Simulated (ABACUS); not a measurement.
System: zincblende GaAs, space group F-43m, 2 atoms in the primitive cell. The cell is scaled uniformly. Level of theory: MS2, SG15 ONCV 1.2 PBE, no spin polarisation, no spin-orbit coupling, 5×5×5 k mesh, 1320 eV cutoff; code ABACUS 3.10.1.

At a = 5.691 Å the lowest conduction level lies 1.19 eV (Γ) above the valence top at Γ.

> How does this level move from a = 5.538 Å to a = 5.765 Å?

Γ falls by 1.05 eV. A straight line against ln V has a slope of −8.7 eV at Γ.

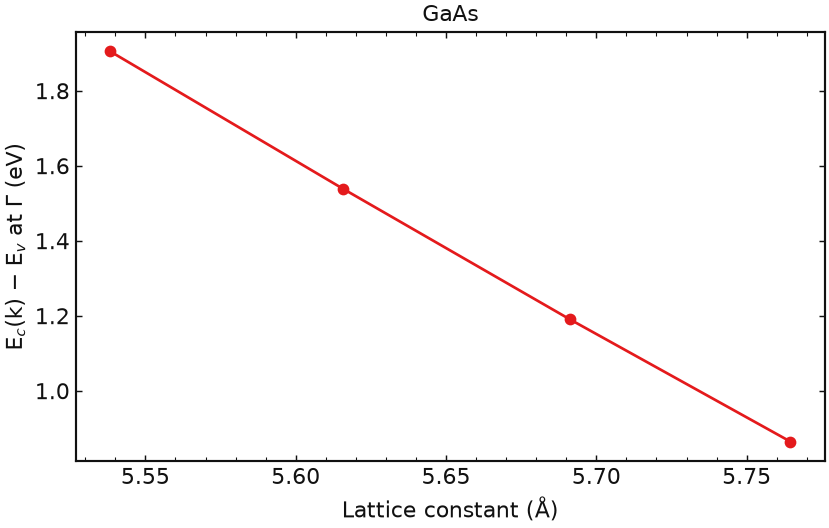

Lowest conduction level at Γ, counted from the valence-band top at Γ.

```
       cell  Γ (eV)
a = 5.538 Å    1.91
a = 5.616 Å    1.54
a = 5.691 Å    1.19
a = 5.765 Å    0.86
```

The smallest gap over all k points computed is 1.79, 1.54, 1.19 and 0.86 eV in turn; it lies up to 0.12 eV under the lowest value plotted. The potentials were made for another functional. Spin-orbit coupling is left out, which matters for As. LDA, GGA and most meta-GGA functionals understate gaps.

Time and hardware: 4 timed runs behind this (MS2 equation of state; inputs of 2 atoms) needed 8.2 to 10 s of wall time each, on 4 MPI ranks of AMD EPYC 9R45 (Zen 5). The hosts were shared with other jobs, which can slow a run.
